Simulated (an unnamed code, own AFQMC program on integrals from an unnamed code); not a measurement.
# SbH (singlet): AFQMC on the coupled-cluster ladder at distance Sb1–H2 = 1.377 Å, def2-SVP

How near does AFQMC come to the top of the ladder for SbH (singlet)?

Method: def2-SVP, frozen cores; program: unnamed code, Gaussian basis, and an in-house AFQMC program on its integrals; all values are calculated.

The runs, in order: Full CI; PBE (unrestricted); r2SCAN (unrestricted); PBE0 (unrestricted); B3LYP (unrestricted); wB97M-V (unrestricted); B2PLYP (unrestricted); CCSD(T) on RHF; Full CI; CCSDT(Q) on RHF; CCSDTQ on RHF; Phaseless AFQMC, CISD trial on RHF; Phaseless AFQMC, single-determinant trial on RHF; Free-projection AFQMC, CISD trial on RHF; UHF; CCSD(T) on UHF; Full CI in the symmetry of the determinant; CCSDT(Q) on UHF; CCSDTQ on UHF; Phaseless AFQMC, CISD trial on UHF; Phaseless AFQMC, single-determinant trial on UHF; Free-projection AFQMC, CISD trial on UHF.

10 further runs of the same task are left out: 10 that didn't finish.

### Step 1. The system

The geometry derives from a PBE0/def2-TZVP stationary point (not a proven minimum). One bond is set to the value named and the two fragments are kept rigid. No spin-orbit coupling is included. Elements past krypton take def2 core potentials.

2 atoms, charge 0, spin multiplicity 1.

Atoms are counted from 1 here; the program's logs count them from 0.

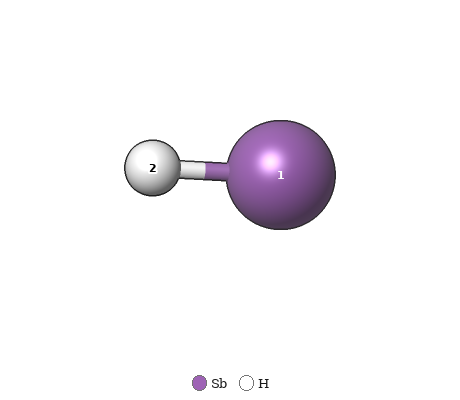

The geometry (antimony purple, hydrogen white); atoms are numbered from 1 in the order of the file.

### Step 2. Full CI

Contents of in.yaml:

```yaml
crystal:
  periodic: [false, false, false]
  atoms:
    - {symbol: Sb, position_ang: [0.000000, 0.000000, 0.000000]}
    - {symbol: H, position_ang: [0.000000, 0.000000, 1.377000]}
basis:
  gaussian: {orbitals: def2-SVP}
correlation: {method: fci, electrons: outside_noble_gas}
```

Command:

```sh
dft run in.yaml --threads 1 --pin off --events-out ev --progress --plain --max-ram 24576MiB --backend cuda --devices 0, --max-vram 18GiB
```

Log (excerpt; [...] marks lines left out):

```text
Functional definition: HF
  name "HF"
  cite "Fock, Z. Phys. 61, 126 (1930) doi:10.1007/BF01340294"
  parent pbe
[...]
665 factors; integrals over basis functions are off by at most 1.4e-7 eV
[...]
mean field -6522.99729368 eV, -239.7157290963 hartree, gradient 9.0e-6 eV, S^2 0.000000; 2 other end points of the search recorded, 0 dependent functions left out; unrestricted orbitals would lower it
[...]
unrestricted determinant -6524.27677200 eV, -239.7627490575 hartree, S^2 1.0213
9 core orbitals not correlated: weight in the atoms' cores, before any rotation towards them, 0.998 or more for the frozen orbitals, at most 0.002 for the correlated occupied ones
reference -6522.99729368 eV, -239.7157290963 hartree; 3, 3 occupied and 19, 19 virtual orbitals, 665 factors
state -6525.93968476 eV, -239.8238599742 hartree
Total energy: -6525.93968476 eV, -239.8238599742 hartree
```

Run time: 20 s. Hardware: 1 × NVIDIA H100 80GB HBM3 with 1 thread of AMD EPYC 7R13 (Zen 3), shared host; peak host memory 0.77 GiB.

From the report: 594,800 determinants, symmetry A1.

### Step 3. PBE (unrestricted)

in.yaml, as its differences from that of step 2:

```diff
@@ -7,2 +7,4 @@
   gaussian: {orbitals: def2-SVP}
-correlation: {method: fci, electrons: outside_noble_gas}
+magnetization: {spin_polarized: true, initial_magnetization: 0}
+hamiltonian: {xc: {name: PBE}}
+output: {orbitals: {seedname: orbitals}}
```

Command:

```sh
dft run in.yaml --threads 1 --pin off --events-out ev --progress --plain --max-ram 8192MiB --backend cpu
```

Log (excerpt; [...] marks lines left out):

```text
Functional definition: PBE
  name "PBE"
  cite "Perdew, Burke & Ernzerhof, Phys. Rev. Lett. 77, 3865 (1996) doi:10.1103/PhysRevLett.77.3865"
  parent pbe
[...]
374 factors; their error is unknown
[...]
mean field -6550.60227589 eV, -240.7301934812 hartree, gradient 2.8e-5 eV, S^2 1.003695; 8 other end points of the search recorded, 0 dependent functions left out
reference -6550.60229805 eV, -240.7301942957 hartree; 12, 12 occupied and 19, 19 virtual orbitals, 374 factors
Total energy: -6550.60229805 eV, -240.7301942957 hartree
```

Wall time 1.7 s (1 thread of AMD EPYC 7R13 (Zen 3), shared host); peak memory 0.72 GiB.

From the report: ⟨S²⟩ of the determinant 1.004 (pure singlet: 0.00). The determinant is far from a pure spin state, so its energy mixes those of several spin states (harmless only where they are near-degenerate, as at dissociation).

### Step 4. r2SCAN (unrestricted)

in.yaml, as its differences from that of step 3:

```diff
@@ -8,3 +8,2 @@
 magnetization: {spin_polarized: true, initial_magnetization: 0}
-hamiltonian: {xc: {name: PBE}}
-output: {orbitals: {seedname: orbitals}}
+hamiltonian: {xc: {name: r2SCAN}}
```

Same command.

Log (excerpt; [...] marks lines left out):

```text
Functional definition: r2SCAN
  name "r2SCAN"
  cite "Furness, Kaplan, Ning, Perdew & Sun, J. Phys. Chem. Lett. 11, 8208 (2020) doi:10.1021/acs.jpclett.0c02405"
  cite "Furness, Kaplan, Ning, Perdew & Sun, J. Phys. Chem. Lett. 11, 9248 (2020) doi:10.1021/acs.jpclett.0c03077"
  parent r2scan
[...]
374 factors; their error is unknown
[...]
mean field -6553.50186007 eV, -240.8367512345 hartree, gradient 6.3e-5 eV, S^2 1.008215; 4 other end points of the search recorded, 0 dependent functions left out
reference -6553.50186804 eV, -240.8367515273 hartree; 12, 12 occupied and 19, 19 virtual orbitals, 374 factors
Total energy: -6553.50186804 eV, -240.8367515273 hartree
```

Wall time 3.2 s (1 thread of AMD EPYC 7R13 (Zen 3), shared host); peak memory 0.72 GiB.

From the report: ⟨S²⟩ of the determinant 1.008 (pure singlet: 0.00). The determinant is far from a pure spin state, so its energy mixes those of several spin states (harmless only where they are near-degenerate, as at dissociation).

### Step 5. PBE0 (unrestricted)

in.yaml, as its differences from that of step 4:

```diff
@@ -8,2 +8,3 @@
 magnetization: {spin_polarized: true, initial_magnetization: 0}
-hamiltonian: {xc: {name: r2SCAN}}
+hamiltonian: {xc: {name: PBE0}}
+output: {orbitals: {seedname: orbitals}}
```

Launched as before.

Log (excerpt; [...] marks lines left out):

```text
Functional definition: PBE0
  name "PBE0"
  cite "Adamo & Barone, J. Chem. Phys. 110, 6158 (1999) doi:10.1063/1.478522"
  cite "Perdew, Burke & Ernzerhof, Phys. Rev. Lett. 77, 3865 (1996) doi:10.1103/PhysRevLett.77.3865"
  parent pbe
[...]
385 factors; integrals over basis functions are off by at most 6.0e-4 eV
[...]
mean field -6551.07981429 eV, -240.7477426937 hartree, gradient 2.1e-5 eV, S^2 1.006372; 4 other end points of the search recorded, 0 dependent functions left out
reference -6551.07983090 eV, -240.7477433041 hartree; 12, 12 occupied and 19, 19 virtual orbitals, 385 factors
Total energy: -6551.07983090 eV, -240.7477433041 hartree
```

Run time: 1.7 s. Hardware: 1 thread of AMD EPYC 7R13 (Zen 3), shared host; peak memory 0.72 GiB.

From the report: ⟨S²⟩ of the determinant 1.006 (pure singlet: 0.00). The determinant is far from a pure spin state, so its energy mixes those of several spin states (harmless only where they are near-degenerate, as at dissociation).

### Step 6. B3LYP (unrestricted)

in.yaml, as its differences from that of step 5:

```diff
@@ -8,3 +8,2 @@
 magnetization: {spin_polarized: true, initial_magnetization: 0}
-hamiltonian: {xc: {name: PBE0}}
-output: {orbitals: {seedname: orbitals}}
+hamiltonian: {xc: {name: B3LYP}}
```

Launched as before.

Log (excerpt; [...] marks lines left out):

```text
Functional definition: B3LYP
  name "B3LYP"
  cite "Stephens, Devlin, Chabalowski & Frisch, J. Phys. Chem. 98, 11623 (1994) doi:10.1021/j100096a001"
  cite "Becke, Phys. Rev. A 38, 3098 (1988) doi:10.1103/PhysRevA.38.3098"
  cite "Lee, Yang & Parr, Phys. Rev. B 37, 785 (1988) doi:10.1103/PhysRevB.37.785"
  cite "Vosko, Wilk & Nusair, Can. J. Phys. 58, 1200 (1980) doi:10.1139/p80-159"
[...]
385 factors; integrals over basis functions are off by at most 6.0e-4 eV
[...]
mean field -6553.23189817 eV, -240.8268303175 hartree, gradient 4.1e-5 eV, S^2 1.004179; 4 other end points of the search recorded, 0 dependent functions left out
reference -6553.23205058 eV, -240.8268359185 hartree; 12, 12 occupied and 19, 19 virtual orbitals, 385 factors
Total energy: -6553.23205058 eV, -240.8268359185 hartree
```

Wall time 1.7 s (1 thread of AMD EPYC 7R13 (Zen 3), shared host); peak memory 0.72 GiB.

From the report: ⟨S²⟩ of the determinant 1.004 (pure singlet: 0.00). The determinant is far from a pure spin state, so its energy mixes those of several spin states (harmless only where they are near-degenerate, as at dissociation).

### Step 7. wB97M-V (unrestricted)

in.yaml, as its differences from that of step 6:

```diff
@@ -8,2 +8,3 @@
 magnetization: {spin_polarized: true, initial_magnetization: 0}
-hamiltonian: {xc: {name: B3LYP}}
+hamiltonian: {xc: {name: wB97M-V}}
+output: {orbitals: {seedname: orbitals}}
```

The command is unchanged.

Log (excerpt; [...] marks lines left out):

```text
Functional definition: wB97M-V
  name "wB97M-V"
  cite "Mardirossian & Head-Gordon, J. Chem. Phys. 144, 214110 (2016) doi:10.1063/1.4952647"
  cite "Becke, J. Chem. Phys. 107, 8554 (1997) doi:10.1063/1.475007"
  cite "Vydrov & Van Voorhis, J. Chem. Phys. 133, 244103 (2010) doi:10.1063/1.3521275"
  # Of w^i u^j: cxij and so on, Table III.
[...]
  gx(w, u) = 1 - cx + cx01*u + cx10*w
[...]
385 factors; integrals over basis functions are off by at most 6.0e-4 eV
94 factors; integrals over basis functions are off by at most 9.8e-6 eV
[...]
mean field -6549.84868496 eV, -240.7024995255 hartree, gradient 6.5e-5 eV, S^2 1.005353; 3 other end points of the search recorded, 0 dependent functions left out
reference -6549.84871047 eV, -240.7025004627 hartree; 12, 12 occupied and 19, 19 virtual orbitals, 385 factors
Total energy: -6549.84871047 eV, -240.7025004627 hartree
```

Wall time 4 s (1 thread of AMD EPYC 7R13 (Zen 3), shared host); peak memory 0.72 GiB.

From the report: ⟨S²⟩ of the determinant 1.005 (pure singlet: 0.00). The determinant is far from a pure spin state, so its energy mixes those of several spin states (harmless only where they are near-degenerate, as at dissociation).

### Step 8. B2PLYP (unrestricted)

in.yaml, as its differences from that of step 7:

```diff
@@ -8,3 +8,3 @@
 magnetization: {spin_polarized: true, initial_magnetization: 0}
-hamiltonian: {xc: {name: wB97M-V}}
-output: {orbitals: {seedname: orbitals}}
+hamiltonian: {xc: {name: B2PLYP}}
+correlation: {electrons: outside_noble_gas}
```

Same command.

Log (excerpt; [...] marks lines left out):

```text
Functional definition: B2PLYP
  name "B2PLYP"
  cite "Grimme, J. Chem. Phys. 124, 034108 (2006) doi:10.1063/1.2148954"
  cite "Becke, Phys. Rev. A 38, 3098 (1988) doi:10.1103/PhysRevA.38.3098"
  cite "Lee, Yang & Parr, Phys. Rev. B 37, 785 (1988) doi:10.1103/PhysRevB.37.785"
[...]
385 factors; integrals over basis functions are off by at most 6.0e-4 eV
[...]
mean field -6542.56178162 eV, -240.4347107668 hartree, gradient 9.0e-7 eV, S^2 1.009142; 3 other end points of the search recorded, 0 dependent functions left out
9 core orbitals not correlated: weight in the atoms' cores, before any rotation towards them, 0.997 or more for the frozen orbitals, at most 0.002 for the correlated occupied ones
reference -6542.56187868 eV, -240.4347143339 hartree; 3, 3 occupied and 19, 19 virtual orbitals, 385 factors
second order -2.10288849 eV of doubles, -0.00000000 eV of singles
Total energy: -6543.12965858 eV, -240.4555798601 hartree
```

It took 1.3 s on 1 thread of AMD EPYC 7R13 (Zen 3), shared host; peak memory 0.72 GiB.

From the report: ⟨S²⟩ of the determinant 1.009 (pure singlet: 0.00). The determinant is far from a pure spin state, so its energy mixes those of several spin states (harmless only where they are near-degenerate, as at dissociation).

### Step 9. CCSD(T) on RHF

Contents of in.yaml:

```yaml
crystal:
  periodic: [false, false, false]
  atoms:
    - {symbol: Sb, position_ang: [0.000000, 0.000000, 0.000000]}
    - {symbol: H, position_ang: [0.000000, 0.000000, 1.377000]}
basis:
  gaussian: {orbitals: def2-SVP}
magnetization: {spin_polarized: false}
correlation: {method: ccsd_t, electrons: outside_noble_gas, hamiltonian_folder: ham}
```

Command:

```sh
dft run in.yaml --threads 1 --pin off --events-out ev --progress --plain --max-ram 24576MiB --backend cuda --devices 0, --max-vram 18GiB
```

Log (excerpt; [...] marks lines left out):

```text
Functional definition: HF
  name "HF"
  cite "Fock, Z. Phys. 61, 126 (1930) doi:10.1007/BF01340294"
  parent pbe
[...]
385 factors; integrals over basis functions are off by at most 6.0e-4 eV
[...]
mean field -6522.99725939 eV, -239.7157278363 hartree, gradient 9.0e-6 eV, S^2 0.000000; 2 other end points of the search recorded, 0 dependent functions left out; unrestricted orbitals would lower it
[...]
reference -6522.99725939 eV, -239.7157278363 hartree; 3, 3 occupied and 19, 19 virtual orbitals, 385 factors
second order -1.99231422 eV of doubles, -0.00000000 eV of singles
cycle   1  -2.39611629 eV  change   -4.0e-1 eV  update   6.1e-2
[...]
cycle  12  -2.69256529 eV  change    2.5e-6 eV  update   6.0e-7
perturbative correction -0.12492724 eV, -0.0045909913 hartree
Total energy: -6525.81475192 eV, -239.8192687771 hartree
```

Run time: 19 s. Hardware: 1 × NVIDIA H100 80GB HBM3 with 1 thread of AMD EPYC 7R13 (Zen 3), shared host; peak host memory 0.8 GiB.

From the report: correlation -2.8175 eV; T1 0.009; largest double amplitude 0.42.

This run also writes the integrals to the folder ham.

### Step 10. Full CI

Contents of in.yaml:

```yaml
hamiltonian:
  integrals:
    folder: ../ham
correlation: {method: fci}
```

Launched as before.

Log:

```text
Functional definition: HF
  name "HF"
  cite "Fock, Z. Phys. 61, 126 (1930) doi:10.1007/BF01340294"
  parent pbe
  exchange = exact_x
  correlation = 0
reference -6522.99725939 eV, -239.7157278363 hartree; 3, 3 occupied and 19, 19 virtual orbitals, 385 factors
state -6525.93964235 eV, -239.8238584156 hartree
Total energy: -6525.93964235 eV, -239.8238584156 hartree
```

It took 21 s on 1 × NVIDIA H100 80GB HBM3 with 1 thread of AMD EPYC 7R13 (Zen 3), shared host; peak host memory 0.73 GiB.

From the report: 594,800 determinants.

### Step 11. CCSDT(Q) on RHF

Contents of in.yaml:

```yaml
crystal:
  periodic: [false, false, false]
  atoms:
    - {symbol: Sb, position_ang: [0.000000, 0.000000, 0.000000]}
    - {symbol: H, position_ang: [0.000000, 0.000000, 1.377000]}
basis:
  gaussian: {orbitals: def2-SVP}
magnetization: {spin_polarized: false}
correlation: {method: ccsdt_q, electrons: outside_noble_gas}
```

The command is unchanged.

Log (excerpt; [...] marks lines left out):

```text
Functional definition: HF
  name "HF"
  cite "Fock, Z. Phys. 61, 126 (1930) doi:10.1007/BF01340294"
  parent pbe
[...]
665 factors; integrals over basis functions are off by at most 1.4e-7 eV
[...]
mean field -6522.99729368 eV, -239.7157290963 hartree, gradient 9.0e-6 eV, S^2 0.000000; 2 other end points of the search recorded, 0 dependent functions left out; unrestricted orbitals would lower it
[...]
unrestricted determinant -6524.27677200 eV, -239.7627490575 hartree, S^2 1.0213
[...]
reference -6522.99729368 eV, -239.7157290963 hartree; 3, 3 occupied and 19, 19 virtual orbitals, 665 factors
second order -1.99233458 eV of doubles, -0.00000000 eV of singles
cycle   1  -2.39612986 eV  change   -4.0e-1 eV  update   6.3e-2
[...]
cycle  18  -2.93748423 eV  change   -2.1e-9 eV  update   8.3e-8
perturbative correction -0.00720451 eV, -0.0002647610 hartree
WARN: these amplitudes may be one of several solutions (largest doubles amplitude 0.95, level shift 0.00 eV)
Total energy: -6525.94198242 eV, -239.8239444117 hartree
```

Run time: 20 s. Hardware: 1 × NVIDIA H100 80GB HBM3 with 1 thread of AMD EPYC 7R13 (Zen 3), shared host; peak host memory 0.8 GiB.

From the report: correlation -2.9447 eV; T1 0.008; largest double amplitude 0.95. The report flags that the cluster equations may have other roots.

### Step 12. CCSDTQ on RHF

in.yaml, as its differences from that of step 11:

```diff
@@ -8,2 +8,2 @@
 magnetization: {spin_polarized: false}
-correlation: {method: ccsdt_q, electrons: outside_noble_gas}
+correlation: {method: ccsdtq, electrons: outside_noble_gas}
```

Same command.

Log (excerpt; [...] marks lines left out):

```text
Functional definition: HF
  name "HF"
  cite "Fock, Z. Phys. 61, 126 (1930) doi:10.1007/BF01340294"
  parent pbe
[...]
665 factors; integrals over basis functions are off by at most 1.4e-7 eV
[...]
mean field -6522.99729368 eV, -239.7157290963 hartree, gradient 9.0e-6 eV, S^2 0.000000; 2 other end points of the search recorded, 0 dependent functions left out; unrestricted orbitals would lower it
[...]
unrestricted determinant -6524.27677200 eV, -239.7627490575 hartree, S^2 1.0213
[...]
reference -6522.99729368 eV, -239.7157290963 hartree; 3, 3 occupied and 19, 19 virtual orbitals, 665 factors
second order -1.99233458 eV of doubles, -0.00000000 eV of singles
cycle   1  -2.39613091 eV  change   -4.0e-1 eV  update   6.3e-2
[...]
cycle  20  -2.94239861 eV  change   -1.5e-7 eV  update   6.3e-8
WARN: these amplitudes may be one of several solutions (largest doubles amplitude 0.97, level shift 0.00 eV)
Total energy: -6525.93969229 eV, -239.8238602509 hartree
```

Run time: 19 s. Hardware: 1 × NVIDIA H100 80GB HBM3 with 1 thread of AMD EPYC 7R13 (Zen 3), shared host; peak host memory 0.81 GiB.

From the report: correlation -2.9424 eV; T1 0.008; largest double amplitude 0.97. The report flags that the cluster equations may have other roots.

### Step 13. Phaseless AFQMC, CISD trial on RHF

It reads the integrals that the CCSD(T) run on this determinant wrote.

Command:

```sh
afqmc ham --method phaseless --trial cisd --walkers 4000 --populations 20 --least-time 60 --time-step 0.005 --steps-per-block 50 --equilibration-blocks 28 --max-blocks 4000 --target-error 0.00015 --factor-cut 1e-05 --seed 989 --release-times 0.24,0.51,0.99,1.62,2.4 --release-step 0.03 --release-every 3 --taylor-order 6
```

Log:

```text
orbitals 22  electrons 3 3  factors 162 of 385
reference energy -239.71572784 Eh
CCSD correlation -0.09895003 Eh in 12 cycles, weight of the determinant in the CISD state 0.7990
energy of the start -239.814682 Eh
 block  time / (1/Eh)  mean weight  energy / Eh
     1     0.250  1.0001  -239.814055
     2     0.500  0.9999  -239.814146
     3     0.750  1.0000  -239.814479
     4     1.000  0.9999  -239.814821
     5     1.250  0.9999  -239.815199
     6     1.500  0.9999  -239.815343
     7     1.750  1.0000  -239.815477
     8     2.000  0.9999  -239.815735
     9     2.250  0.9996  -239.815878
    10     2.500  1.0001  -239.815982
    11     2.750  1.0000  -239.815955
    12     3.000  1.0000  -239.815920
    13     3.250  1.0001  -239.816117
    14     3.500  1.0000  -239.816064
    15     3.750  1.0001  -239.816286
    16     4.000  1.0000  -239.816252
    17     4.250  1.0000  -239.816203
    18     4.500  1.0000  -239.816344
    19     4.750  1.0000  -239.816434
    20     5.000  1.0000  -239.816715
    21     5.250  1.0001  -239.816565
    22     5.500  1.0000  -239.816671
    23     5.750  1.0000  -239.816590
    24     6.000  1.0000  -239.816584
    25     6.250  1.0000  -239.816527
    26     6.500  1.0000  -239.816761
    27     6.750  0.9999  -239.816848
    28     7.000  1.0001  -239.816834
    29     7.250  1.0001  -239.816829
    30     7.500  1.0001  -239.817095
    31     7.750  1.0001  -239.817079
    32     8.000  1.0000  -239.817118
    33     8.250  1.0000  -239.817350
    34     8.500  1.0001  -239.817055
    35     8.750  0.9999  -239.817226
    36     9.000  1.0000  -239.817045
    37     9.250  0.9999  -239.817115
    38     9.500  1.0001  -239.817345
    39     9.750  0.9997  -239.817200
    40    10.000  1.0001  -239.817283
    41    10.250  1.0000  -239.817062
    42    10.500  1.0001  -239.817407
    43    10.750  1.0000  -239.817291
    44    11.000  1.0001  -239.817785
    45    11.250  1.0001  -239.817392
    46    11.500  0.9999  -239.817817
    47    11.750  1.0000  -239.817878
    48    12.000  0.9999  -239.818059
    49    12.250  1.0002  -239.818248
    50    12.500  0.9997  -239.818306
    51    12.750  1.0000  -239.818160
    52    13.000  1.0000  -239.818489
    53    13.250  0.9999  -239.818241
    54    13.500  0.9998  -239.818432
    55    13.750  1.0000  -239.818606
    56    14.000  0.9999  -239.818668
    57    14.250  0.9999  -239.818729
    58    14.500  0.9998  -239.818541
    59    14.750  0.9999  -239.818778
    60    15.000  1.0001  -239.818438
    61    15.250  0.9998  -239.819073
    62    15.500  1.0002  -239.818973
    63    15.750  1.0000  -239.818571
    64    16.000  1.0001  -239.819081
    65    16.250  0.9998  -239.819082
    66    16.500  0.9999  -239.819155
    67    16.750  1.0000  -239.819303
    68    17.000  0.9999  -239.819109
    69    17.250  1.0001  -239.819539
    70    17.500  0.9999  -239.819608
    71    17.750  1.0001  -239.820177
    72    18.000  0.9999  -239.819697
    73    18.250  1.0000  -239.819463
    74    18.500  1.0000  -239.819555
    75    18.750  1.0001  -239.819753
    76    19.000  1.0001  -239.820079
    77    19.250  0.9999  -239.820141
    78    19.500  1.0001  -239.820137
error from the spread of 20 populations
released: time / (1/Eh)  energy / Eh  error  mean overlap
  0.24  -239.818512  0.000127  0.9982
  0.51  -239.818587  0.000106  0.9978
  0.99  -239.818655  0.000109  0.9996
  1.62  -239.818813  0.000092  0.9974
  2.40  -239.818975  0.000092  0.9948
energy -239.818371 +/- 0.000097 Eh
```

Hardware: 1 × NVIDIA H100 80GB HBM3 with 2 threads of AMD EPYC 7R13 (Zen 3), shared host.

Energy -6525.7903 ± 0.0026 eV. The run doesn't count as converged. Caveats: constraint bias not in the error; halves of the run differ.

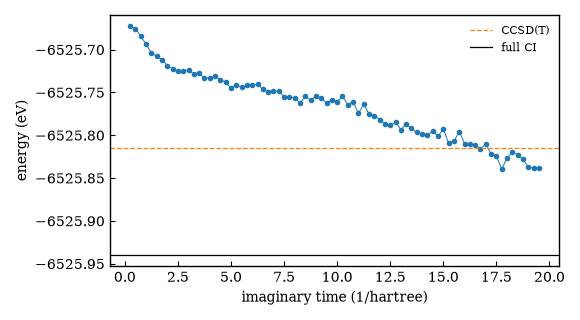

Block energies along the walk.

(Part 1 of 2 ends here.)
